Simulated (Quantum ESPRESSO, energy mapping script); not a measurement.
## Spin model of MnS (Browneite) from collinear orders (isotropic strain to volume × 1.06)

How strongly do the moments of MnS (Browneite) couple under PBE+U (4 eV), QE, GBRV? The plan is to run several orders and fit a Heisenberg model.

Program: Quantum ESPRESSO 7.5. Level of theory: PBE with U = 4 eV on Mn d, ortho-atomic projectors; plane waves, U on orthogonalised atomic orbitals unless named otherwise, collinear spin, no spin–orbit coupling. Results are calculated unless marked as measured.

### 1. Starting point

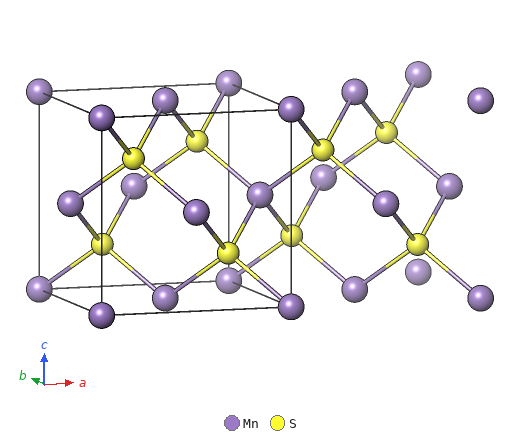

Start, viewed slightly off an axis; manganese light purple, sulfur yellow. 2×1×1 cells are drawn. This picture shows the conventional cell, with its axes. Bonds to atoms that aren't drawn are left out. Some periodic images of atoms are drawn too.

This cell differs from the given one by: isotropic strain to volume × 1.06. Atoms follow the cell and are not relaxed.

The U corrects the self-interaction that lets semilocal functionals spread d and f electrons too far. Its value here is typed, not computed. These runs use Quantum ESPRESSO.

### 2. Order 1: parallel, cell A of 4 atoms

Each cell gets its own parallel run on the same mesh, so that most of the mesh error cancels in the differences.

The potential files are GBRV's for PBE; pw.x takes the functional from them.

pw.in

```
&control
  calculation = 'scf'
  prefix = 'pw'
  outdir = './tmp/'
  pseudo_dir = './pseudo/'
  verbosity = 'low'
/
&system
  ibrav = 0
  nat = 4
  ntyp = 2
  ecutwfc = 45
  ecutrho = 360
  nbnd = 38
  occupations = 'smearing'
  smearing = 'fd'
  degauss = 0.00367493
  nspin = 2
  starting_magnetization(1) = 0.3000
/
&electrons
  conv_thr = 1.0e-08
  electron_maxstep = 120
  mixing_beta = 0.3
  mixing_mode = 'plain'
/
ATOMIC_SPECIES
  Mn 54.9380 Mn.upf
  S 32.0600 S.upf
CELL_PARAMETERS angstrom
  0.00000000 -2.85491590 -2.85491590
  0.00000000 2.85491590 -2.85491590
  5.70983181 0.00000000 0.00000000
ATOMIC_POSITIONS crystal
  Mn 0.50000000 0.50000000 0.50000000
  Mn 0.00000000 0.00000000 0.00000000
  S 0.00000000 0.50000000 0.75000000
  S 0.50000000 0.00000000 0.25000000
K_POINTS automatic
  5 5 4 0 0 0
HUBBARD {ortho-atomic}
U Mn-3d 4
```

Started as:

```sh
> OMP_NUM_THREADS=1 mpirun -n 8 pw.x -nk 8 -in pw.in > pw.out
```

The log of the run:

```text
Program PWSCF v.7.5 starts
[...]
unit-cell volume          =     628.1112 (a.u.)^3
     number of atoms/cell      =            4
[...]
number of electrons       =        42.00
     number of Kohn-Sham states=           38
     kinetic-energy cutoff     =      45.0000  Ry
     charge density cutoff     =     360.0000  Ry
     scf convergence threshold =      1.0E-08
[...]
Exchange-correlation=  SLA  PW   PBX  PBC
[...]
Hubbard projectors: ortho-atomic
     Hubbard parameters of DFT+U (Dudarev formulation) in eV:
[...]
atomic species   magnetization
[...]
8 Sym. Ops. (no inversion) found
[...]
number of k points=    18  Fermi-Dirac smearing, width (Ry)=  0.0037
[...]
Number of occupied Hubbard levels =   10.0000
     Atomic wfc used for Hubbard projectors are orthogonalized
[...]
iteration #  1     ecut=    45.00 Ry     beta= 0.30
[...]
Number of occupied Hubbard levels =    9.9438
     total energy              =    -470.46592368 Ry
     estimated scf accuracy    <       1.03353348 Ry
     total magnetization       =    10.00 Bohr mag/cell
     absolute magnetization    =    10.00 Bohr mag/cell
     iteration #  2     ecut=    45.00 Ry     beta= 0.30
[...]
total energy              =    -470.64533707 Ry
     estimated scf accuracy    <       0.04934380 Ry
     total magnetization       =    10.00 Bohr mag/cell
     absolute magnetization    =    10.00 Bohr mag/cell
     iteration #  3     ecut=    45.00 Ry     beta= 0.30
[...]
total energy              =    -470.66163866 Ry
     estimated scf accuracy    <       0.02005447 Ry
     total magnetization       =    10.00 Bohr mag/cell
     absolute magnetization    =    10.00 Bohr mag/cell
     iteration #  4     ecut=    45.00 Ry     beta= 0.30
[...]
total energy              =    -470.66308819 Ry
     estimated scf accuracy    <       0.00261774 Ry
     total magnetization       =    10.00 Bohr mag/cell
     absolute magnetization    =    10.00 Bohr mag/cell
     iteration #  5     ecut=    45.00 Ry     beta= 0.30
[...]
total energy              =    -470.66323662 Ry
     estimated scf accuracy    <       0.00037456 Ry
     total magnetization       =    10.00 Bohr mag/cell
     absolute magnetization    =    10.00 Bohr mag/cell
     iteration #  6     ecut=    45.00 Ry     beta= 0.30
[...]
total energy              =    -470.66335798 Ry
     estimated scf accuracy    <       0.00007409 Ry
     total magnetization       =    10.00 Bohr mag/cell
     absolute magnetization    =    10.00 Bohr mag/cell
     iteration #  7     ecut=    45.00 Ry     beta= 0.30
[...]
total energy              =    -470.66338415 Ry
     estimated scf accuracy    <       0.00000636 Ry
     total magnetization       =    10.00 Bohr mag/cell
     absolute magnetization    =    10.00 Bohr mag/cell
     iteration #  8     ecut=    45.00 Ry     beta= 0.30
[...]
total energy              =    -470.66338646 Ry
     estimated scf accuracy    <       0.00000019 Ry
     total magnetization       =    10.00 Bohr mag/cell
     absolute magnetization    =    10.00 Bohr mag/cell
     iteration #  9     ecut=    45.00 Ry     beta= 0.30
[...]
total energy              =    -470.66338681 Ry
     estimated scf accuracy    <       0.00000005 Ry
     total magnetization       =    10.00 Bohr mag/cell
     absolute magnetization    =    10.00 Bohr mag/cell
     iteration # 10     ecut=    45.00 Ry     beta= 0.30
[...]
total energy              =    -470.66338691 Ry
     estimated scf accuracy    <       0.00000003 Ry
     total magnetization       =    10.00 Bohr mag/cell
     absolute magnetization    =    10.00 Bohr mag/cell
     iteration # 11     ecut=    45.00 Ry     beta= 0.30
[...]
Magnetic moment per site  (integrated on atomic sphere of radius R)
     atom   1 (R=0.253)  charge= 12.9507  magn=  4.4181
     atom   2 (R=0.253)  charge= 12.9507  magn=  4.4181
     atom   3 (R=0.253)  charge=  4.3502  magn=  0.0365
     atom   4 (R=0.253)  charge=  4.3502  magn=  0.0365
     End of self-consistent calculation
     =================== HUBBARD OCCUPATIONS ===================
     ------------------------ ATOM    1 ------------------------
     Tr[ns(  1)] (up, down, total) =   4.96416  0.23918  5.20334
     Atomic magnetic moment for atom   1 =   4.72498
     SPIN  1
     eigenvalues:
       0.990  0.990  0.990  0.997  0.997
     eigenvectors (columns):
       0.000 -0.000  0.000  0.500 -0.866
       0.000 -0.291  0.957 -0.000  0.000
       1.000  0.000 -0.000 -0.000 -0.000
      -0.000  0.000 -0.000 -0.866 -0.500
      -0.000  0.957  0.291  0.000  0.000
     occupation matrix ns (before diag.):
       0.997 -0.000 -0.000  0.000  0.000
      -0.000  0.990 -0.000  0.000  0.000
      -0.000 -0.000  0.990  0.000  0.000
       0.000  0.000  0.000  0.997 -0.000
[...]
SPIN  2
     eigenvalues:
[...]
eigenvectors (columns):
[...]
occupation matrix ns (before diag.):
[...]
------------------------ ATOM    2 ------------------------
     Tr[ns(  2)] (up, down, total) =   4.96416  0.23918  5.20334
     Atomic magnetic moment for atom   2 =   4.72498
     SPIN  1
     eigenvalues:
[...]
eigenvectors (columns):
[...]
occupation matrix ns (before diag.):
[...]
SPIN  2
     eigenvalues:
[...]
eigenvectors (columns):
[...]
occupation matrix ns (before diag.):
       0.020 -0.000 -0.000  0.000  0.000
      -0.000  0.066 -0.000  0.000  0.000
      -0.000 -0.000  0.066  0.000  0.000
       0.000  0.000  0.000  0.020 -0.000
       0.000  0.000  0.000 -0.000  0.066
     Number of occupied Hubbard levels =   10.4067
 ------ SPIN UP ------------
          k = 0.0000 0.0000 0.0000 (  3227 PWs)   bands (ev):
   -75.7262 -75.7261 -44.4513 -44.4498 -44.4498 -44.4491 -44.4491 -44.4491
    -6.6499  -5.9457   0.3322   0.4519   0.4519   0.4522   1.1053   1.1053
     1.3068   1.3069   1.4735   1.5700   2.7044   4.0580   4.0580   6.3459
     6.3459   6.3462   7.5607   9.3492  10.9024  12.4922  12.4922  12.4929
    15.5390  17.0256  17.0256  17.1841  17.1844  18.1508
          k = 0.1768 0.0000 0.0000 (  3195 PWs)   bands (ev):
   -75.7262 -75.7261 -44.4510 -44.4497 -44.4497 -44.4493 -44.4491 -44.4491
    -6.5510  -6.0523   0.3449   0.4153   0.5210   0.5210   0.9703   0.9703
     1.2674   1.3147   1.3310   1.4488   3.3239   4.3846   4.3846   5.4859
     5.9698   5.9698   8.6160   9.5569  11.0042  11.9320  12.9737  12.9737
    14.7366  15.5681  15.7829  15.7829  17.2903  17.9597
          k =-0.3536 0.0000-0.0000 (  3224 PWs)   bands (ev):
   -75.7261 -75.7261 -44.4502 -44.4502 -44.4495 -44.4495 -44.4494 -44.4494
    -6.3057  -6.3057   0.3619   0.3619   0.7156   0.7156   0.7156   0.7156
[...]
14.1797  14.1797  14.2290  14.2290  17.5853  17.5853
          k = 0.0000 0.1414-0.1414 (  3196 PWs)   bands (ev):
[...]
14.8215  15.4479  15.9974  15.9987  16.6751  18.2132
          k = 0.1768 0.1414-0.1414 (  3203 PWs)   bands (ev):
[...]
13.6822  14.7239  16.1279  16.4739  16.5057  17.6041
          k =-0.3536 0.1414-0.1414 (  3194 PWs)   bands (ev):
[...]
13.6925  13.6925  15.7936  15.7936  17.6880  18.6474
          k = 0.0000 0.2828-0.2828 (  3184 PWs)   bands (ev):
[...]
13.5250  14.0744  15.6068  16.6820  16.7619  17.9622
          k = 0.1768 0.2828-0.2828 (  3198 PWs)   bands (ev):
[...]
13.5411  13.8503  16.5494  17.1632  17.3707  17.6745
          k =-0.3536 0.2828-0.2828 (  3210 PWs)   bands (ev):
[...]
13.4519  13.4520  17.2310  17.2310  17.8736  17.8738
          k = 0.0000 0.0000-0.2828 (  3219 PWs)   bands (ev):
[...]
13.6551  14.1315  14.5736  17.3580  17.4489  19.1649
          k = 0.1768 0.0000-0.2828 (  3203 PWs)   bands (ev):
[...]
k =-0.3536 0.0000-0.2828 (  3180 PWs)   bands (ev):
[...]
k = 0.0000 0.1414-0.4243 (  3209 PWs)   bands (ev):
[...]
k = 0.1768 0.1414-0.4243 (  3202 PWs)   bands (ev):
[...]
k =-0.3536 0.1414-0.4243 (  3198 PWs)   bands (ev):
[...]
k = 0.0000 0.0000-0.5657 (  3214 PWs)   bands (ev):
[...]
k = 0.1768 0.0000-0.5657 (  3225 PWs)   bands (ev):
[...]
k =-0.3536 0.0000-0.5657 (  3186 PWs)   bands (ev):
[...]
------ SPIN DOWN ----------
          k = 0.0000 0.0000 0.0000 (  3227 PWs)   bands (ev):
[...]
k = 0.1768 0.0000 0.0000 (  3195 PWs)   bands (ev):
[...]
k =-0.3536 0.0000-0.0000 (  3224 PWs)   bands (ev):
[...]
k =-0.3536 0.1414-0.1414 (  3194 PWs)   bands (ev):
[...]
k =-0.3536 0.2828-0.2828 (  3210 PWs)   bands (ev):
[...]
k = 0.1768 0.0000-0.2828 (  3203 PWs)   bands (ev):
[...]
k =-0.3536 0.0000-0.2828 (  3180 PWs)   bands (ev):
[...]
k = 0.0000 0.1414-0.4243 (  3209 PWs)   bands (ev):
[...]
k = 0.1768 0.1414-0.4243 (  3202 PWs)   bands (ev):
[...]
15.0252  15.3974  17.0943  17.3804  18.7710  18.7917
          k =-0.3536 0.1414-0.4243 (  3198 PWs)   bands (ev):
[...]
14.8640  14.8640  17.7641  17.7641  18.6426  18.6427
          k = 0.0000 0.0000-0.5657 (  3214 PWs)   bands (ev):
[...]
16.3961  17.1046  17.1046  18.2629  18.3362  19.3467
          k = 0.1768 0.0000-0.5657 (  3225 PWs)   bands (ev):
[...]
10.0798  10.1257  12.0397  12.1608  13.0624  13.2708  14.6143  15.4168
    15.9948  16.3802  17.0792  17.3025  18.7932  19.3777
          k =-0.3536 0.0000-0.5657 (  3186 PWs)   bands (ev):
   -70.5699 -70.5699 -39.4072 -39.4072 -39.4065 -39.4064 -39.4056 -39.4056
    -5.6857  -5.6857   2.6016   2.6016   2.9494   2.9494   3.7747   3.7747
     8.3534   8.3534   9.0826   9.0826   9.6041   9.6041   9.9371   9.9371
    10.2935  10.2935  12.9230  12.9230  13.1715  13.1715  14.0192  14.0192
    15.5218  15.5218  17.5707  17.5707  18.6263  18.6263
     the Fermi energy is     6.9832 ev
!    total energy              =    -470.66338699 Ry
     estimated scf accuracy    <          4.1E-09 Ry
     smearing contrib. (-TS)   =      -0.00000001 Ry
     internal energy E=F+TS    =    -470.66338698 Ry
     The total energy is F=E-TS. E is the sum of the following terms:
     one-electron contribution =    -323.37615364 Ry
     hartree contribution      =     171.55170017 Ry
     xc contribution           =     -70.35297941 Ry
     ewald contribution        =    -248.56259469 Ry
     Hubbard energy            =       0.07664060 Ry
     total magnetization       =    10.00 Bohr mag/cell
     absolute magnetization    =    10.00 Bohr mag/cell
     convergence has been achieved in  11 iterations
=------------------------------------------------------------------------------=
   JOB DONE.
=------------------------------------------------------------------------------=
```

Wall time 14 s (8 MPI ranks of Arm Neoverse V2, shared host); peak memory 1.1 GiB.

Spin moment in the sphere by atom:

```
atom  spin moment in the sphere (μB)
 Mn1                            4.42
 Mn2                            4.42
  S3                            0.04
  S4                            0.04
```

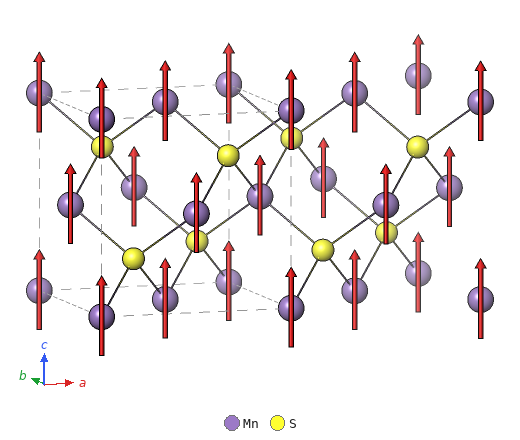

Spin moment in the sphere as arrows, the longest 4.42 μB. Up and down stand for the sign. Arrows give size and sign along the axis of quantisation, drawn up and down the page. Bonds to atoms that aren't drawn are left out. 2×1×1 conventional cells are drawn. Some periodic images of atoms are drawn too.

The run ends ferromagnetic.

### 3. Run 2 (compensated +−; cell A, 4 atoms)

This order reverses 8 of the 12 neighbours at 4.04 Å, 0 of the 6 neighbours at 5.71 Å and 16 of the 24 neighbours at 6.99 Å, counted for an average magnetic atom.

pw.in: that of step 2 with these lines changed.

```diff
@@ -10,6 +10,6 @@
   nat = 4
-  ntyp = 2
+  ntyp = 3
   ecutwfc = 45
   ecutrho = 360
-  nbnd = 38
+  nbnd = 33
   occupations = 'smearing'
@@ -19,2 +19,3 @@
   starting_magnetization(1) = 0.3000
+  starting_magnetization(2) = -0.3000
 /
@@ -27,3 +28,4 @@
 ATOMIC_SPECIES
-  Mn 54.9380 Mn.upf
+  Mn1 54.9380 Mn.upf
+  Mn2 54.9380 Mn.upf
   S 32.0600 S.upf
@@ -34,4 +36,4 @@
 ATOMIC_POSITIONS crystal
-  Mn 0.50000000 0.50000000 0.50000000
-  Mn 0.00000000 0.00000000 0.00000000
+  Mn1 0.50000000 0.50000000 0.50000000
+  Mn2 0.00000000 0.00000000 0.00000000
   S 0.00000000 0.50000000 0.75000000
@@ -41,2 +43,3 @@
 HUBBARD {ortho-atomic}
-U Mn-3d 4
+U Mn1-3d 4
+U Mn2-3d 4
```

The log of the run:

```text
[banner, memory and clock lines left out]
Program PWSCF v.7.5 starts
[...]
unit-cell volume          =     628.1112 (a.u.)^3
     number of atoms/cell      =            4
[...]
number of electrons       =        42.00
     number of Kohn-Sham states=           33
     kinetic-energy cutoff     =      45.0000  Ry
     charge density cutoff     =     360.0000  Ry
     scf convergence threshold =      1.0E-08
[...]
Exchange-correlation=  SLA  PW   PBX  PBC
[...]
Hubbard projectors: ortho-atomic
     Hubbard parameters of DFT+U (Dudarev formulation) in eV:
[...]
atomic species   magnetization
[...]
8 Sym. Ops. (no inversion) found
[...]
number of k points=    18  Fermi-Dirac smearing, width (Ry)=  0.0037
[...]
Number of occupied Hubbard levels =   10.0000
     Atomic wfc used for Hubbard projectors are orthogonalized
[...]
iteration #  1     ecut=    45.00 Ry     beta= 0.30
[...]
Number of occupied Hubbard levels =    9.9487
     total energy              =    -470.46212363 Ry
     estimated scf accuracy    <       1.06765355 Ry
     total magnetization       =     0.00 Bohr mag/cell
     absolute magnetization    =     9.59 Bohr mag/cell
     iteration #  2     ecut=    45.00 Ry     beta= 0.30
[...]
total energy              =    -470.65338758 Ry
     estimated scf accuracy    <       0.04895437 Ry
     total magnetization       =     0.00 Bohr mag/cell
     absolute magnetization    =     9.69 Bohr mag/cell
     iteration #  3     ecut=    45.00 Ry     beta= 0.30
[...]
total energy              =    -470.67150265 Ry
     estimated scf accuracy    <       0.02202264 Ry
     total magnetization       =    -0.00 Bohr mag/cell
     absolute magnetization    =     9.68 Bohr mag/cell
[...]
total energy              =    -470.67445530 Ry
[...]
iteration # 12     ecut=    45.00 Ry     beta= 0.30
[...]
total energy              =    -470.67445533 Ry
     estimated scf accuracy    <       0.00000001 Ry
     total magnetization       =     0.00 Bohr mag/cell
     absolute magnetization    =     9.75 Bohr mag/cell
     iteration # 13     ecut=    45.00 Ry     beta= 0.30
[...]
Magnetic moment per site  (integrated on atomic sphere of radius R)
     atom   1 (R=0.253)  charge= 12.9555  magn=  4.3603
     atom   2 (R=0.253)  charge= 12.9555  magn= -4.3603
     atom   3 (R=0.253)  charge=  4.3442  magn=  0.0000
[...]
eigenvectors (columns):
[...]
occupation matrix ns (before diag.):
[...]
------------------------ ATOM    2 ------------------------
     Tr[ns(  2)] (up, down, total) =   0.27574  4.95674  5.23248
     Atomic magnetic moment for atom   2 =  -4.68100
     SPIN  1
     eigenvalues:
[...]
eigenvectors (columns):
[...]
occupation matrix ns (before diag.):
[...]
SPIN  2
     eigenvalues:
[...]
eigenvectors (columns):
[...]
occupation matrix ns (before diag.):
[...]
-0.000  0.000  0.000  0.996 -0.000
       0.000  0.000  0.000 -0.000  0.988
     Number of occupied Hubbard levels =   10.4650
 ------ SPIN UP ------------
          k = 0.0000 0.0000 0.0000 (  3227 PWs)   bands (ev):
   -75.6730 -70.5699 -44.4020 -44.3945 -44.3945 -39.4069 -39.4069 -39.4039
    -6.5807  -5.8266   0.7373   0.7999   0.7999   0.9877   1.4419   2.5275
     3.6667   3.6667   5.0679   5.3575   5.3575   7.9745   8.8656   9.1483
[...]
15.8102
          k = 0.1768 0.0000 0.0000 (  3195 PWs)   bands (ev):
[...]
15.1135
          k =-0.3536 0.0000-0.0000 (  3224 PWs)   bands (ev):
[...]
14.9723
          k = 0.0000 0.1414-0.1414 (  3196 PWs)   bands (ev):
[...]
k = 0.1768 0.1414-0.1414 (  3203 PWs)   bands (ev):
[...]
k =-0.3536 0.1414-0.1414 (  3194 PWs)   bands (ev):
[...]
k = 0.0000 0.2828-0.2828 (  3184 PWs)   bands (ev):
[...]
k =-0.3536 0.2828-0.2828 (  3210 PWs)   bands (ev):
[...]
------ SPIN DOWN ----------
          k = 0.0000 0.0000 0.0000 (  3227 PWs)   bands (ev):
[...]
k = 0.1768 0.0000 0.0000 (  3195 PWs)   bands (ev):
[...]
k =-0.3536 0.1414-0.4243 (  3198 PWs)   bands (ev):
[...]
k = 0.0000 0.0000-0.5657 (  3214 PWs)   bands (ev):
[...]
k = 0.1768 0.0000-0.5657 (  3225 PWs)   bands (ev):
[...]
15.5671
          k =-0.3536 0.0000-0.5657 (  3186 PWs)   bands (ev):
[...]
2.5144   3.2018   3.4798   4.0364   4.1656   8.8612   8.9379   9.5021
     9.6187   9.8595  11.9716  12.0719  12.2233  13.0571  13.3080  13.8440
    15.0486
     the Fermi energy is     6.9174 ev
!    total energy              =    -470.67445535 Ry
     estimated scf accuracy    <          1.1E-10 Ry
     smearing contrib. (-TS)   =      -0.00000000 Ry
     internal energy E=F+TS    =    -470.67445535 Ry
     The total energy is F=E-TS. E is the sum of the following terms:
     one-electron contribution =    -323.45761690 Ry
     hartree contribution      =     171.58491185 Ry
     xc contribution           =     -70.32740989 Ry
     ewald contribution        =    -248.56259469 Ry
     Hubbard energy            =       0.08825429 Ry
     total magnetization       =     0.00 Bohr mag/cell
     absolute magnetization    =     9.75 Bohr mag/cell
     convergence has been achieved in  13 iterations
```

Wall time 15 s (8 MPI ranks); peak memory 1.1 GiB; 1.9 min of CPU time.

Spin moment in the sphere by atom:

```
atom  spin moment in the sphere (μB)
 Mn1                            4.36
 Mn2                           -4.36
  S3                            0.00
  S4                            0.00
```

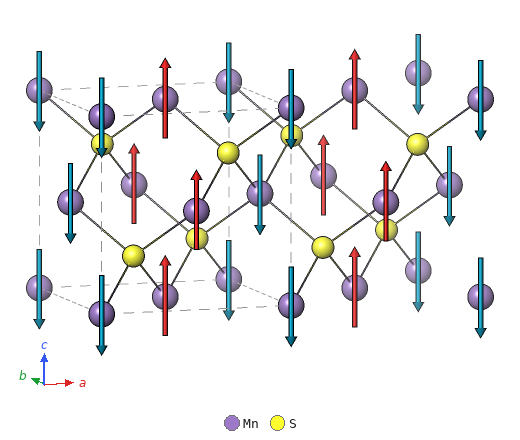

Spin moment in the sphere as arrows, the longest 4.36 μB. Up and down stand for the sign. Arrows give size and sign along the axis of quantisation, drawn up and down the page. The two directions have two colours. Bonds to atoms that aren't drawn are left out. 2×1×1 conventional cells are drawn. Some periodic images of atoms are drawn too.

The run ends antiferromagnetic, 75.30 meV a magnetic atom below the parallel order of its cell.

(Continued in part 2 of 3.)

[Logs and program files are shortened in this print: banners, set-up blocks, solver, clock and traceback lines can be left out without a mark of their own.]

[Logs are printed without paths, hosts, clocks, repeated set-up lines and the standing remarks that a program may print on its own settings, such as how far it seeks lower states.]

[Hosts, paths, dates, database ids (printed as entryN), source tags and the programs' standing remarks are cut or masked in the printed files.]

[Where a cell is said to come from a database of computed structures, the database is the Materials Project.]
